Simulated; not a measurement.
# Run report: AlP, single-point calculation

- system: AlP (2 atoms in the cell)
- method: DFT PBE, scalar-relativistic, plane waves, PAW, no spin polarisation

The structure derives from an entry of the Crystallography Open Database. Figures and captions count atoms from 1; the log counts them from 0 in places.

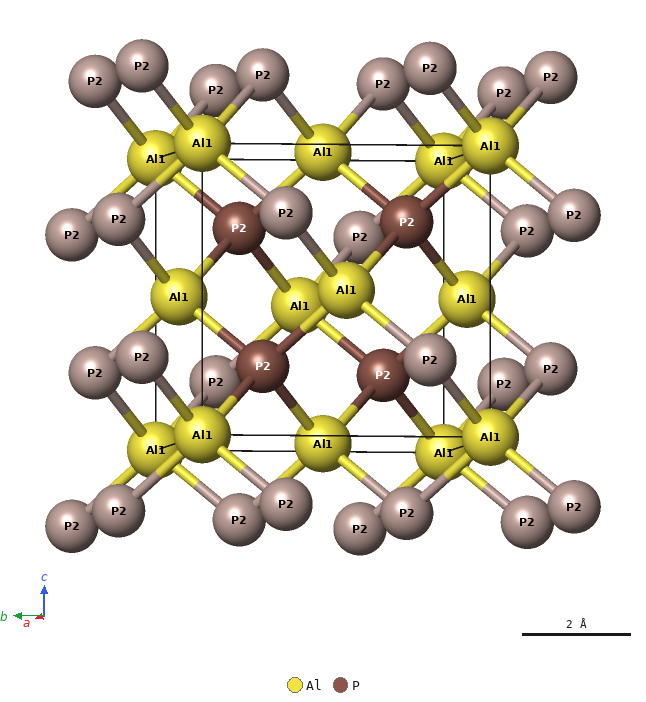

**Figure 1.** The structure (ball-and-stick view of the cell 4 times as large as that of the calculation, set on its symmetry axes, seen at an oblique angle; neighbours outside the cell are drawn fainter; atoms are numbered from 1 in the order of the input). An atom can appear more than once, as a periodic image. Near neighbours in the periodic cell (some may lie outside the picture): Al has 4 P at 2.36 Å; P has 4 Al at 2.36 Å.

Input:
```yaml
crystal:
  lattice:
    - [0.0, 2.7255, 2.7255]
    - [2.7255, 0.0, 2.7255]
    - [2.7255, 2.7255, 0.0]
  atoms:
    - { symbol: Al, position: [0.0, 0.0, 0.0] }
    - { symbol: P, position: [0.25, 0.25, 0.25] }
basis:
  ecutwfc: 420
kpoints:
  mp_grid: { grid: [6, 6, 6] }
hamiltonian:
  xc: pbe
scf:
  occupations: { method: gaussian, width: 0.1 }
output:
  forces: true
  stress: true
  eigenvalues: true
```

Hardware: 4 threads of Arm Neoverse V2, 24 GiB of memory available, shared host.

Launch command:
```bash
dft run input.yaml --threads 4 --pin off --max-ram 11264MiB --backend cpu --events-out ev --progress --plain --runs-dir out
```

The program's output:
```
Engine: dft, aarch64-unknown-linux-gnu
Pseudopotentials: kind: paw
Pseudopotential: Al, paw, valence charge 3, recommended cutoff 420 eV (normal), Al.paw
Pseudopotential: P, paw, valence charge 5, recommended cutoff 420 eV (normal), P.paw
Functional definition: PBE
  parameter kappa = 0.804
  parameter beta = 0.06672455060314922
  exchange = pbe_x(kappa = kappa, mu = beta*pi^2/3)
  correlation = pbe_c(beta = beta)
Crystal: 2 atoms, lattice volume = 40.492 Å³
Basis set: ecut = 420 eV, 749 PW (Γ), exchange–correlation on 54×54×54 points (8 copies of the dense FFT grid, shifted against one another)
Bands: 8, of which v1, the nominal top of the filled ones, is band 4 counted from 1 (3 counted from 0)
Symmetry: 24 space group operations
Space group: F-43m (ITA 216), of the structure as read, at distance tolerance 3.4e-5 Å
k-points: 16 of 216 (time reversal used)
Non-local potential: Al, projectors of the file, l = 0: 2, l = 1: 2, l = 2: 1
Non-local potential: P, projectors of the file, l = 0: 2, l = 1: 2, l = 2: 2
PAW form: soft (Blöchl's): semilocal exchange-correlation on the pseudo side does not see the compensation charge
PAW one-centre angular grid: Al, 110 points (default); XC on 64 Gauss nodes
PAW one-centre angular grid: P, 110 points (default); XC on 64 Gauss nodes
Initial density: superposition of atomic densities (neutral atoms: chi_scale 0, normalization atom), corrected by the library's trained network
Initial wavefunctions: pseudopotential atomic-orbital guess
Functional: x = pbe(κ = 0.804, μ = 0.2195149727645171), c = pbe(β = 0.06672455060314922)
SCF iter   1: F=—  HF=-1294.424934 eV  |F-HF|=—  |Δ(HF+E_count)|=         —  Δρ=1.03e-3  dr2=6.52e-4  ethr=1.77e-3  ⟨swp⟩=5.9  Hψ=1152  notcnv=0
preconditioner: auto → none  [insulator: Δε(μ)=1.557 eV  Ē_g=9.996 eV  σ=0.100 eV  W_gap=1.00  n_scr=8 (ndim 8)  ℏωp=16.5 eV  f_vac=0.000  D(μ)=0.00/eV (n_scr^D=0)  ε∞_Penn≈3.7]
SCF iter   2: F=—  HF=-1294.424928 eV  |F-HF|=—  |Δ(HF+E_count)|=   6.00e-6  Δρ=3.32e-4  dr2=3.16e-5  ethr=8.15e-6  ⟨swp⟩=2.2  Hψ=322  notcnv=0
SCF iter   3: F=—  HF=-1294.424982 eV  |F-HF|=—  |Δ(HF+E_count)|=   5.46e-5  Δρ=1.28e-4  dr2=3.80e-6  ethr=3.95e-7  ⟨swp⟩=2.3  Hψ=191  notcnv=0
SCF iter   4: F=—  HF=-1294.424990 eV  |F-HF|=—  |Δ(HF+E_count)|=   7.73e-6  Δρ=2.08e-5  dr2=2.85e-7  ethr=4.75e-8  ⟨swp⟩=2.3  Hψ=188  notcnv=0
iter 5 did not close the SCF: its close was put off for the readings that it lacked (scf_convergence_deferred on its scf_iter line)
SCF iter   5: F=-1294.424990 eV  HF=-1294.424990 eV  |F-HF|=2.37e-9  |Δ(HF+E_count)|=   1.03e-7  Δρ=3.51e-6  dr2=3.49e-9  ethr=3.56e-9  ⟨swp⟩=2.8  Hψ=191  notcnv=0
SCF iter   6: F=-1294.424990 eV  HF=-1294.424990 eV  |F-HF|=1.98e-10  |Δ(HF+E_count)|=   3.62e-9  Δρ=8.19e-7  dr2=3.82e-10  ethr=4.36e-11  ⟨swp⟩=3.9  Hψ=772  notcnv=0
SCF 1 converged in 6 iterations: F = -1294.424990 eV  dr2 = 3.82e-10
  greatest PAW one-centre occupation: 0.780 electrons in one spin orbital (limit 2), on the P atom at site 1 (counted from 0), in its partial waves of l = 0
```

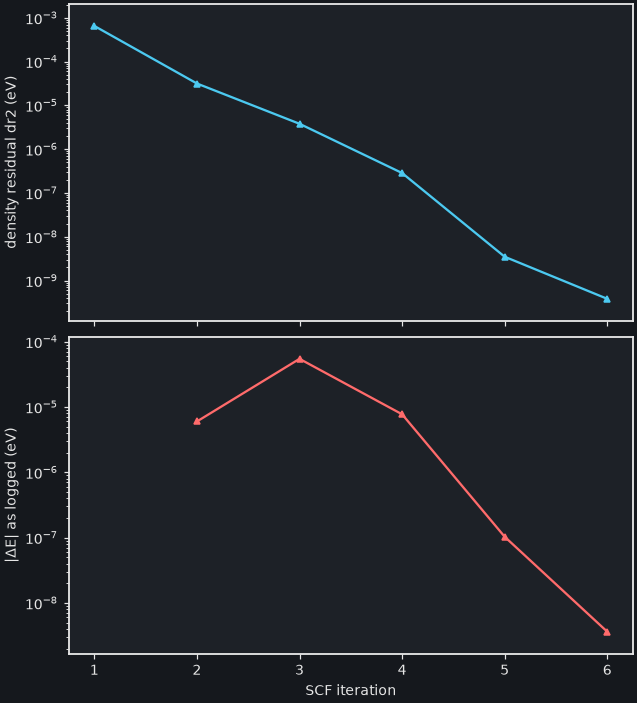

**Figure 2.** Convergence of the self-consistent field: density residual dr2 and size of the energy change against the SCF iteration. The residual falls at every step.

```
SCF converged after 6 iterations
Free energy (F): -1294.424990 eV
Harris-Foulkes:  -1294.424990 eV  (|F-HF|=1.98e-10)
Internal energy: -1294.424990 eV  (E = F + TS)
E sigma→0 (E₀):  -1294.424990 eV
Fermi energy:    5.881543 eV
--- Per-component energies (eV) ---
  E_band       = 5.164264
  E_kinetic    = 94.149181
  E_local      = -81.898993  (includes V_loc(G=0)·N_el)
  E_nonlocal   = 44.708535
  E_hartree    = 24.923404
  E_xc         = -101.683113
  E_vxc        = -90.245696  (∫ρ·V_xc dr)
  E_paw        = -1036.950091  (= ΣΔE_a)
  E_vpaw       = -11.395497  (= ΣTr[D̂ρ^β])
  E_aug_tail   = 0.000001  (compensation charges beyond the density's cutoff)
  E_ewald      = -237.673915
  E_smearing   = -0.000000  (= −TS)
  E_closure    = 0.000000  (closes the sum)
  Σ components = -1294.424990   (vs F -1294.424990, Δ=0.00e0)
--- Forces (eV/Å), atoms counted from 1 ---
  atom   1  Al     0.00000000     0.00000000     0.00000000
  atom   2  P     -0.00000000     0.00000000     0.00000000
  max |Σ_I F_I| component: 1.85e-17 eV/Å
--- Stress (GPa, compression-positive) ---
        2.779316       0.000000      -0.000000
        0.000000       2.779316       0.000000
       -0.000000       0.000000       2.779316
  P = ⅓ Tr σ = 2.7793 GPa (27.793 kbar)
--- Band table (eV; the first three rows and the last of 16) ---
  k-point 0: bands = ["-6.4316", "5.0972", "5.0972", "5.0972", "8.4465", "9.6646", "9.6646", "9.6646"]
  k-point 1: bands = ["-6.1269", "3.2244", "4.8543", "4.8543", "8.7502", "10.0989", "10.0989", "10.7871"]
  k-point 2: bands = ["-5.3328", "0.7492", "4.4824", "4.4824", "8.1713", "10.1432", "10.1432", "13.0574"]
  k-point 15: bands = ["-4.0355", "0.0446", "2.1764", "2.4202", "8.4100", "9.4142", "12.7635", "13.1083"]
```

Summary:

| quantity | value |
| --- | --- |
| outcome | converged |
| space group (tolerance 0.01 Å) | F-43m (216) |
| electrons treated | 8 |
| free energy | −1294.4250 eV |
| Fermi energy | 5.882 eV |
| gap on the k-point mesh | 1.57 eV |
| pressure | 2.78 GPa |
| largest force (length of the vector) | under 0.001 eV/Å |
| peak memory | 0.27 GiB |
